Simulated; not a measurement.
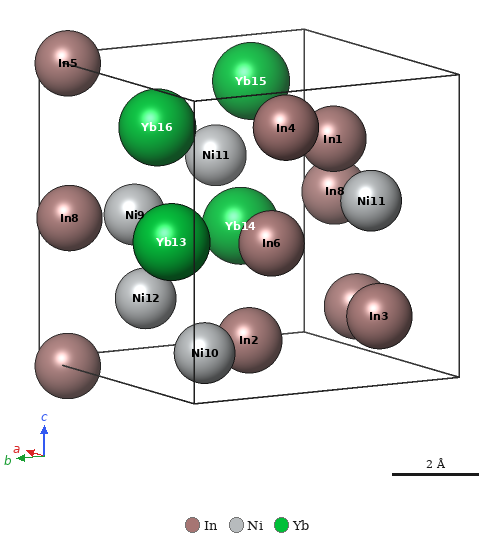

**Figure 1.** The structure as given in the input (spheres-only view of the cell of the calculation, seen at an oblique angle; atoms are numbered from 1 in the order of the input). An atom can appear more than once, as a periodic image.

**Run report: YbIn$_{2}$Ni, molecular dynamics (part 1 of 6)**

- system: YbIn$_{2}$Ni (disordered cell, 16 atoms in the cell)
- method: DFT PBE, scalar-relativistic, plane waves, PAW, no spin polarisation

The structure derives from an entry of the Crystallography Open Database. It belongs to a series of runs on one base structure; here: melt, thermostat set to 2760 K. Figures and captions count atoms from 1; the log counts them from 0 in places.

Input file
```yaml
crystal:
  lattice:
    - [7.1804043857, 0.0, 0.0]
    - [0.0, 7.1804043857, 0.0]
    - [0.0, 0.0, 7.1804043857]
  atoms:
    - { symbol: In, position: [0.3741730766, 0.2560482532, 0.7545318772] }
    - { symbol: In, position: [0.4571599068, 0.5249733577, 0.0996870039] }
    - { symbol: In, position: [1.0739436925, 0.2585779157, 0.2136399174] }
    - { symbol: In, position: [0.1329563001, 0.5766210059, 0.8555353807] }
    - { symbol: In, position: [0.928903672, 0.9333935305, 0.9799297675] }
    - { symbol: In, position: [0.2796251983, 0.5449141566, 0.4484156918] }
    - { symbol: In, position: [0.5032032746, 0.0917980332, 0.1670167773] }
    - { symbol: In, position: [0.7951639898, 1.0051947791, 0.4950690531] }
    - { symbol: Ni, position: [0.9436397501, 0.6729655797, 0.4553137713] }
    - { symbol: Ni, position: [0.2394022548, 0.8210926131, 0.1161046029] }
    - { symbol: Ni, position: [0.0289590932, 0.3161912447, 0.6069520275] }
    - { symbol: Ni, position: [0.7083244518, 0.7687392943, 0.2220860991] }
    - { symbol: Yb, position: [0.2105119599, 0.962648011, 0.4997328573] }
    - { symbol: Yb, position: [0.6946525198, 0.418436461, 0.4331097293] }
    - { symbol: Yb, position: [0.7795332546, 0.3293760174, 0.891150088] }
    - { symbol: Yb, position: [0.5362018339, 0.8254890228, 0.8176877909] }
basis:
  ecutwfc: 420
kpoints:
  mp_grid: { grid: [1, 1, 1] }
hamiltonian:
  xc: pbe
scf:
  occupations: { method: gaussian, width: 0.1 }
  convergence: { dr2_threshold: 1.0e-06 }
output:
  forces: true
  stress: true
  eigenvalues: true
md:
  timestep: 3.0
  n_steps: 240
  ensemble: nvt_langevin
  friction: 0.04
  temperature: 2760
  initial_velocities: maxwell_boltzmann
  seed: 308632
```

Launch command:
```bash
dft run input.yaml --threads 8 --pin off --max-ram 14336MiB --backend cpu --events-out ev --progress --plain --runs-dir out
```

The program's output
```
Warning: md: disabling space-group detection — thermal motion breaks the input geometry's symmetry, so no spatial operation reduces the k-mesh or symmetrises the density; time reversal is kept, so that k and −k are solved as one point where they differ and the mesh holds both, and exact exchange and, on two spinor components, a DFT+U term hold to it where the run has them: on two components no moment then forms, and a state that bears one, which a typed moment (crystal.atoms[].spin; refused beside efield: under a hybrid functional) reaches, can lie lower, under hf by electronvolts; crystal.symmetry.detect: false (a key that needs symmetry detection or time reversal refuses this as the deck is read) with time_reversal: false beside it drops time reversal too
Warning: scf.convergence.dr2_threshold = 1e-6 eV is looser than this run's default, which is 1e-7 eV or tighter. The error in the forces grows as the threshold's square root, so leave the key out unless less accurate forces are enough
Warning: output.stress: scf.convergence.dr2_threshold = 1e-6 eV is looser than the 1.6e-9 eV advised for a printed stress (1e-10 eV for each atom of the cell: 16). What an SCF threshold leaves in a stress goes as its square root, and in the free energy as the threshold itself, and one threshold admits the most on a small cell: of the crystals measured, under no hybrid functional and no lock of the moments, on runs that ended without the residual-converged pass, on stresses that held no estimate of that error, the worst erred by over 100 MPa in a component at 1e-7 eV an atom and by under 5 at 1e-10. Set scf.convergence.dr2_threshold to 1.6e-9 eV or tighter. The threshold is an SCF's pass mark: one that does not reach it within its budget of iterations ends unconverged, or closes short of it on a stop that the run arms, and scf.convergence.dr2_threshold's page says what that costs each kind of run
Engine: dft, aarch64-unknown-linux-gnu
Pseudopotentials: kind: paw
Pseudopotential: In, paw, valence charge 13, recommended cutoff 420 eV (normal), In.paw
Pseudopotential: Ni, paw, valence charge 18, recommended cutoff 420 eV (normal), Ni.paw
Pseudopotential: Yb, paw, valence charge 24, recommended cutoff 420 eV (normal), Yb.paw
Functional definition: PBE
  parameter kappa = 0.804
  parameter beta = 0.06672455060314922
  exchange = pbe_x(kappa = kappa, mu = beta*pi^2/3)
  correlation = pbe_c(beta = beta)
Crystal: 16 atoms, lattice volume = 370.209 Å³
Basis set: ecut = 420 eV, 7123 PW (Γ), exchange–correlation on 96×96×96 points (8 copies of the dense FFT grid, shifted against one another)
Bands: 164, of which v1, the nominal top of the filled ones, is band 136 counted from 1 (135 counted from 0)
Symmetry: 1 space group operations
k-points: 1
Non-local potential: In, projectors of the file, l = 0: 2, l = 1: 2, l = 2: 2, l = 3: 2
Non-local potential: Ni, projectors of the file, l = 0: 3, l = 1: 2, l = 2: 3, l = 3: 1
Non-local potential: Yb, projectors of the file, l = 0: 3, l = 1: 2, l = 2: 2, l = 3: 3
PAW form: soft (Blöchl's): semilocal exchange-correlation on the pseudo side does not see the compensation charge
PAW one-centre angular grid: In, 590 points (default); XC on 64 Gauss nodes
PAW one-centre angular grid: Ni, 590 points (default); XC on 64 Gauss nodes
PAW one-centre angular grid: Yb, 590 points (default); XC on 64 Gauss nodes
Initial density: superposition of atomic densities (neutral atoms: chi_scale 0, normalization atom), corrected by the library's trained network
Initial wavefunctions: pseudopotential atomic-orbital guess
Functional: x = pbe(κ = 0.804, μ = 0.2195149727645171), c = pbe(β = 0.06672455060314922)
SCF iter   1: F=—  HF=-123324.454524 eV  |F-HF|=—  |Δ(HF+E_count)|=         —  Δρ=2.20e-2  dr2=1.85e0  ethr=1.77e-3  ⟨swp⟩=8.0  Hψ=738  notcnv=0  defer=2
preconditioner: auto → Kerker (q_TF=auto, 2.592 Å⁻¹)  [metal: Δε(μ)=0.075 eV  Ē_g=11.257 eV  σ=0.100 eV  W_gap=0.40  n_scr=92 (ndim 8)  ℏωp=29.4 eV  f_vac=0.000  D(μ)=26.80/eV (n_scr^D=304)]
SCF iter   2: F=—  HF=-123324.318437 eV  |F-HF|=—  |Δ(HF+E_count)|=   1.36e-1  Δρ=1.13e-2  dr2=7.26e-1  ethr=6.81e-4  ⟨swp⟩=2.0  Hψ=332  notcnv=0  defer=12
SCF iter   3: F=—  HF=-123324.296642 eV  |F-HF|=—  |Δ(HF+E_count)|=   2.18e-2  Δρ=1.53e-2  dr2=1.06e0  ethr=2.67e-4  ⟨swp⟩=2.0  Hψ=144  notcnv=0  defer=12
SCF iter   4: F=—  HF=-123324.251537 eV  |F-HF|=—  |Δ(HF+E_count)|=   4.51e-2  Δρ=3.28e-3  dr2=8.30e-2  ethr=2.67e-4  ⟨swp⟩=1.0  Hψ=143  notcnv=0  defer=12
SCF iter   5: F=—  HF=-123324.241388 eV  |F-HF|=—  |Δ(HF+E_count)|=   1.01e-2  Δρ=2.00e-3  dr2=2.38e-2  ethr=3.05e-5  ⟨swp⟩=2.0  Hψ=206  notcnv=0  defer=12
SCF iter   6: F=—  HF=-123324.240511 eV  |F-HF|=—  |Δ(HF+E_count)|=   8.77e-4  Δρ=1.79e-3  dr2=1.02e-2  ethr=8.75e-6  ⟨swp⟩=2.0  Hψ=200  notcnv=0  defer=12
SCF iter   7: F=—  HF=-123324.238983 eV  |F-HF|=—  |Δ(HF+E_count)|=   1.53e-3  Δρ=1.25e-3  dr2=5.66e-3  ethr=3.77e-6  ⟨swp⟩=2.0  Hψ=258  notcnv=0  defer=12
SCF iter   8: F=—  HF=-123324.238477 eV  |F-HF|=—  |Δ(HF+E_count)|=   5.06e-4  Δρ=8.47e-4  dr2=3.14e-3  ethr=2.08e-6  ⟨swp⟩=2.0  Hψ=144  notcnv=0  defer=12
SCF iter   9: F=—  HF=-123324.238389 eV  |F-HF|=—  |Δ(HF+E_count)|=   8.79e-5  Δρ=6.48e-4  dr2=1.99e-3  ethr=1.15e-6  ⟨swp⟩=2.0  Hψ=174  notcnv=0  defer=12
SCF iter  10: F=—  HF=-123324.238390 eV  |F-HF|=—  |Δ(HF+E_count)|=   3.36e-7  Δρ=4.02e-4  dr2=7.34e-4  ethr=7.31e-7  ⟨swp⟩=1.0  Hψ=143  notcnv=0  defer=12
SCF iter  11: F=—  HF=-123324.238354 eV  |F-HF|=—  |Δ(HF+E_count)|=   3.60e-5  Δρ=2.35e-4  dr2=2.52e-4  ethr=2.70e-7  ⟨swp⟩=2.0  Hψ=268  notcnv=0  defer=21
SCF iter  12: F=—  HF=-123324.238343 eV  |F-HF|=—  |Δ(HF+E_count)|=   1.03e-5  Δρ=9.20e-5  dr2=3.52e-5  ethr=9.25e-8  ⟨swp⟩=2.0  Hψ=144  notcnv=0  defer=21
SCF iter  13: F=—  HF=-123324.238346 eV  |F-HF|=—  |Δ(HF+E_count)|=   2.59e-6  Δρ=5.58e-5  dr2=1.54e-5  ethr=1.30e-8  ⟨swp⟩=2.0  Hψ=278  notcnv=0  defer=21
SCF iter  14: F=—  HF=-123324.238345 eV  |F-HF|=—  |Δ(HF+E_count)|=   5.88e-7  Δρ=1.86e-5  dr2=8.96e-7  ethr=3.68e-10  ⟨swp⟩=13.0  Hψ=1128  notcnv=0
SCF iter  15: F=-123324.238345 eV  HF=-123324.238345 eV  |F-HF|=3.96e-7  |Δ(HF+E_count)|=   1.43e-7  Δρ=9.57e-6  dr2=4.18e-7  ethr=3.30e-10  ⟨swp⟩=5.0  Hψ=580  notcnv=0
SCF 1 converged in 15 iterations: F = -123324.238345 eV  dr2 = 4.18e-7
  greatest PAW one-centre occupation: 1.001 electrons in one spin orbital (limit 2), on the Ni atom at site 9 (counted from 0), in its partial waves of l = 1
md step     0: t =     0.00 fs  T =  2587.5 K  F+E_penalty+E_count = -123324.23834469 eV  E_kin = 5.351364 eV  P_inst = 3.2306 GPa  (15 SCF iters)
Initial density: handed on by an earlier stage of this run
Initial wavefunctions: those handed on with the density
iter 1 solved again at ethr=1.61e-5 eV; its pass at ethr=3.10e-3 eV (dr2=4.37e-2 eV) is discarded
SCF iter   1: F=—  HF=-123324.245670 eV  |F-HF|=—  |Δ(HF+E_count)|=         —  Δρ=3.34e-3  dr2=4.84e-2  ethr=1.61e-5  ⟨swp⟩=3.0  Hψ=849  notcnv=0
preconditioner: auto → Kerker (q_TF=auto, 2.592 Å⁻¹)  [metal: Δε(μ)=0.079 eV  Ē_g=11.250 eV  σ=0.100 eV  W_gap=0.42  n_scr=92 (ndim 8)  ℏωp=29.4 eV  f_vac=0.001  D(μ)=25.71/eV (n_scr^D=256)]
SCF iter   2: F=—  HF=-123324.240710 eV  |F-HF|=—  |Δ(HF+E_count)|=   4.96e-3  Δρ=1.66e-3  dr2=1.62e-2  ethr=1.61e-5  ⟨swp⟩=1.0  Hψ=164  notcnv=0
SCF iter   3: F=—  HF=-123324.239016 eV  |F-HF|=—  |Δ(HF+E_count)|=   1.69e-3  Δρ=8.14e-4  dr2=1.36e-3  ethr=5.97e-6  ⟨swp⟩=2.0  Hψ=270  notcnv=0
SCF iter   4: F=—  HF=-123324.238728 eV  |F-HF|=—  |Δ(HF+E_count)|=   2.88e-4  Δρ=6.34e-4  dr2=8.39e-4  ethr=4.98e-7  ⟨swp⟩=2.0  Hψ=299  notcnv=0
SCF iter   5: F=—  HF=-123324.238401 eV  |F-HF|=—  |Δ(HF+E_count)|=   3.27e-4  Δρ=2.53e-4  dr2=2.71e-4  ethr=3.08e-7  ⟨swp⟩=2.0  Hψ=176  notcnv=0
SCF iter   6: F=—  HF=-123324.238407 eV  |F-HF|=—  |Δ(HF+E_count)|=   5.42e-6  Δρ=1.22e-4  dr2=1.06e-4  ethr=9.95e-8  ⟨swp⟩=2.0  Hψ=165  notcnv=0
SCF iter   7: F=—  HF=-123324.238402 eV  |F-HF|=—  |Δ(HF+E_count)|=   4.97e-6  Δρ=9.44e-5  dr2=3.31e-5  ethr=3.88e-8  ⟨swp⟩=2.0  Hψ=298  notcnv=0
SCF iter   8: F=—  HF=-123324.238393 eV  |F-HF|=—  |Δ(HF+E_count)|=   8.49e-6  Δρ=4.28e-5  dr2=6.56e-6  ethr=1.22e-8  ⟨swp⟩=2.0  Hψ=281  notcnv=0
SCF iter   9: F=—  HF=-123324.238392 eV  |F-HF|=—  |Δ(HF+E_count)|=   9.77e-7  Δρ=1.64e-5  dr2=1.45e-6  ethr=2.41e-9  ⟨swp⟩=2.0  Hψ=184  notcnv=0
SCF iter  10: F=-123324.238392 eV  HF=-123324.238392 eV  |F-HF|=4.47e-7  |Δ(HF+E_count)|=   6.59e-9  Δρ=1.14e-5  dr2=4.85e-7  ethr=3.68e-10  ⟨swp⟩=9.0  Hψ=918  notcnv=0
SCF 2 converged in 10 iterations: F = -123324.238392 eV  dr2 = 4.85e-7
[... from here on the iterations of each SCF are left out, up to the last one ...]
md step     1: t =     3.00 fs  T =  2681.4 K  F+E_penalty+E_count = -123324.23839195 eV  E_kin = 5.545569 eV  P_inst = 3.4058 GPa  (10 SCF iters)
[... from here on the SCF iterations and repeated set-up lines of each step are left out, up to the last step ...]
SCF 3 converged in 10 iterations: F = -123324.200264 eV  dr2 = 4.24e-7
md step     2: t =     6.00 fs  T =  3106.4 K  F+E_penalty+E_count = -123324.20026399 eV  E_kin = 6.424445 eV  P_inst = 3.8142 GPa  (10 SCF iters)
SCF 4 converged in 10 iterations: F = -123324.119258 eV  dr2 = 6.82e-7
md step     3: t =     9.00 fs  T =  3443.4 K  F+E_penalty+E_count = -123324.11925813 eV  E_kin = 7.121454 eV  P_inst = 4.2251 GPa  (10 SCF iters)
SCF 5 converged in 11 iterations: F = -123323.992536 eV  dr2 = 3.72e-7
md step     4: t =    12.00 fs  T =  2936.1 K  F+E_penalty+E_count = -123323.99253643 eV  E_kin = 6.072227 eV  P_inst = 4.1847 GPa  (11 SCF iters)
SCF 6 converged in 8 iterations: F = -123323.830477 eV  dr2 = 8.78e-7
md step     5: t =    15.00 fs  T =  3268.0 K  F+E_penalty+E_count = -123323.83047709 eV  E_kin = 6.758780 eV  P_inst = 4.6444 GPa  (8 SCF iters)
SCF 7 converged in 8 iterations: F = -123323.632545 eV  dr2 = 2.97e-7
md step     6: t =    18.00 fs  T =  3275.2 K  F+E_penalty+E_count = -123323.63254499 eV  E_kin = 6.773543 eV  P_inst = 4.9333 GPa  (8 SCF iters)
SCF 8 converged in 8 iterations: F = -123323.421571 eV  dr2 = 6.99e-7
md step     7: t =    21.00 fs  T =  3499.9 K  F+E_penalty+E_count = -123323.42157065 eV  E_kin = 7.238353 eV  P_inst = 5.3808 GPa  (8 SCF iters)
SCF 9 converged in 8 iterations: F = -123323.219915 eV  dr2 = 6.69e-7
md step     8: t =    24.00 fs  T =  3458.3 K  F+E_penalty+E_count = -123323.21991508 eV  E_kin = 7.152377 eV  P_inst = 5.6546 GPa  (8 SCF iters)
SCF 10 converged in 8 iterations: F = -123323.002338 eV  dr2 = 6.42e-7
md step     9: t =    27.00 fs  T =  3133.7 K  F+E_penalty+E_count = -123323.00233836 eV  E_kin = 6.481005 eV  P_inst = 5.7742 GPa  (8 SCF iters)
SCF 11 converged in 20 iterations: F = -123322.757688 eV  dr2 = 7.91e-7
md step    10: t =    30.00 fs  T =  2768.7 K  F+E_penalty+E_count = -123322.75768757 eV  E_kin = 5.726159 eV  P_inst = 5.9092 GPa  (20 SCF iters)
SCF 12 converged in 15 iterations: F = -123322.482554 eV  dr2 = 1.83e-7
md step    11: t =    33.00 fs  T =  2378.2 K  F+E_penalty+E_count = -123322.48255405 eV  E_kin = 4.918545 eV  P_inst = 6.0436 GPa  (15 SCF iters)
SCF 13 converged in 15 iterations: F = -123322.191281 eV  dr2 = 3.58e-7
md step    12: t =    36.00 fs  T =  2537.1 K  F+E_penalty+E_count = -123322.19128111 eV  E_kin = 5.247030 eV  P_inst = 6.4954 GPa  (15 SCF iters)
SCF 14 converged in 20 iterations: F = -123321.862563 eV  dr2 = 6.45e-7
md step    13: t =    39.00 fs  T =  2947.5 K  F+E_penalty+E_count = -123321.86256293 eV  E_kin = 6.095817 eV  P_inst = 7.1048 GPa  (20 SCF iters)
SCF 15 converged in 12 iterations: F = -123321.566469 eV  dr2 = 5.75e-7
md step    14: t =    42.00 fs  T =  2875.0 K  F+E_penalty+E_count = -123321.56646860 eV  E_kin = 5.946054 eV  P_inst = 7.3627 GPa  (12 SCF iters)
SCF 16 converged in 17 iterations: F = -123321.421460 eV  dr2 = 5.49e-7
md step    15: t =    45.00 fs  T =  2627.7 K  F+E_penalty+E_count = -123321.42145983 eV  E_kin = 5.434599 eV  P_inst = 7.3267 GPa  (17 SCF iters)
SCF 17 converged in 14 iterations: F = -123321.381565 eV  dr2 = 3.50e-8
md step    16: t =    48.00 fs  T =  2527.1 K  F+E_penalty+E_count = -123321.38156479 eV  E_kin = 5.226411 eV  P_inst = 7.2591 GPa  (14 SCF iters)
SCF 18 converged in 13 iterations: F = -123321.332902 eV  dr2 = 5.24e-7
md step    17: t =    51.00 fs  T =  2437.9 K  F+E_penalty+E_count = -123321.33290247 eV  E_kin = 5.041875 eV  P_inst = 7.2257 GPa  (13 SCF iters)
SCF 19 converged in 45 iterations: F = -123321.203992 eV  dr2 = 9.12e-7
md step    18: t =    54.00 fs  T =  2511.6 K  F+E_penalty+E_count = -123321.20399158 eV  E_kin = 5.194376 eV  P_inst = 7.3983 GPa  (45 SCF iters)
SCF 20 converged in 37 iterations: F = -123321.053675 eV  dr2 = 6.28e-7
md step    19: t =    57.00 fs  T =  2515.6 K  F+E_penalty+E_count = -123321.05367529 eV  E_kin = 5.202707 eV  P_inst = 7.5496 GPa  (37 SCF iters)
SCF 21 converged in 21 iterations: F = -123320.968381 eV  dr2 = 3.82e-7
md step    20: t =    60.00 fs  T =  2983.1 K  F+E_penalty+E_count = -123320.96838056 eV  E_kin = 6.169575 eV  P_inst = 7.8956 GPa  (21 SCF iters)
SCF 22 converged in 16 iterations: F = -123320.915516 eV  dr2 = 1.22e-7
md step    21: t =    63.00 fs  T =  3421.6 K  F+E_penalty+E_count = -123320.91551574 eV  E_kin = 7.076350 eV  P_inst = 8.1936 GPa  (16 SCF iters)
SCF 23 converged in 17 iterations: F = -123320.866224 eV  dr2 = 6.66e-7
md step    22: t =    66.00 fs  T =  3331.5 K  F+E_penalty+E_count = -123320.86622360 eV  E_kin = 6.889999 eV  P_inst = 8.1793 GPa  (17 SCF iters)
SCF 24 converged in 14 iterations: F = -123320.820991 eV  dr2 = 7.50e-7
md step    23: t =    69.00 fs  T =  3158.2 K  F+E_penalty+E_count = -123320.82099051 eV  E_kin = 6.531751 eV  P_inst = 8.1228 GPa  (14 SCF iters)
SCF 25 converged in 19 iterations: F = -123320.828358 eV  dr2 = 8.57e-7
md step    24: t =    72.00 fs  T =  2679.8 K  F+E_penalty+E_count = -123320.82835782 eV  E_kin = 5.542323 eV  P_inst = 7.8158 GPa  (19 SCF iters)
SCF 26 converged in 13 iterations: F = -123320.881247 eV  dr2 = 4.24e-7
md step    25: t =    75.00 fs  T =  2525.3 K  F+E_penalty+E_count = -123320.88124695 eV  E_kin = 5.222799 eV  P_inst = 7.6427 GPa  (13 SCF iters)
SCF 27 converged in 22 iterations: F = -123320.901312 eV  dr2 = 9.30e-7
md step    26: t =    78.00 fs  T =  2254.8 K  F+E_penalty+E_count = -123320.90131187 eV  E_kin = 4.663294 eV  P_inst = 7.4575 GPa  (22 SCF iters)
SCF 28 converged in 7 iterations: F = -123320.990570 eV  dr2 = 8.14e-7
md step    27: t =    81.00 fs  T =  2853.4 K  F+E_penalty+E_count = -123320.99056955 eV  E_kin = 5.901362 eV  P_inst = 7.7482 GPa  (7 SCF iters)
SCF 29 converged in 7 iterations: F = -123321.141244 eV  dr2 = 3.71e-7
md step    28: t =    84.00 fs  T =  2828.1 K  F+E_penalty+E_count = -123321.14124449 eV  E_kin = 5.848872 eV  P_inst = 7.5916 GPa  (7 SCF iters)
SCF 30 converged in 7 iterations: F = -123321.283709 eV  dr2 = 3.72e-7
md step    29: t =    87.00 fs  T =  2809.7 K  F+E_penalty+E_count = -123321.28370915 eV  E_kin = 5.811009 eV  P_inst = 7.3992 GPa  (7 SCF iters)
SCF 31 converged in 9 iterations: F = -123321.369167 eV  dr2 = 5.79e-7
md step    30: t =    90.00 fs  T =  2588.3 K  F+E_penalty+E_count = -123321.36916657 eV  E_kin = 5.353010 eV  P_inst = 7.1033 GPa  (9 SCF iters)
SCF 32 converged in 7 iterations: F = -123321.377931 eV  dr2 = 4.83e-7
md step    31: t =    93.00 fs  T =  2962.1 K  F+E_penalty+E_count = -123321.37793099 eV  E_kin = 6.126118 eV  P_inst = 7.2154 GPa  (7 SCF iters)
SCF 33 converged in 7 iterations: F = -123321.359870 eV  dr2 = 2.44e-7
md step    32: t =    96.00 fs  T =  3034.9 K  F+E_penalty+E_count = -123321.35987034 eV  E_kin = 6.276713 eV  P_inst = 7.1868 GPa  (7 SCF iters)
SCF 34 converged in 7 iterations: F = -123321.303826 eV  dr2 = 2.54e-7
```

Time and hardware: the PBE dynamics run behind this (16 atoms in its input) took 6.5 min of wall time on 8 threads of Arm Neoverse V2, with a peak memory of 0.64 GiB. The host was shared, and the program was a development build.
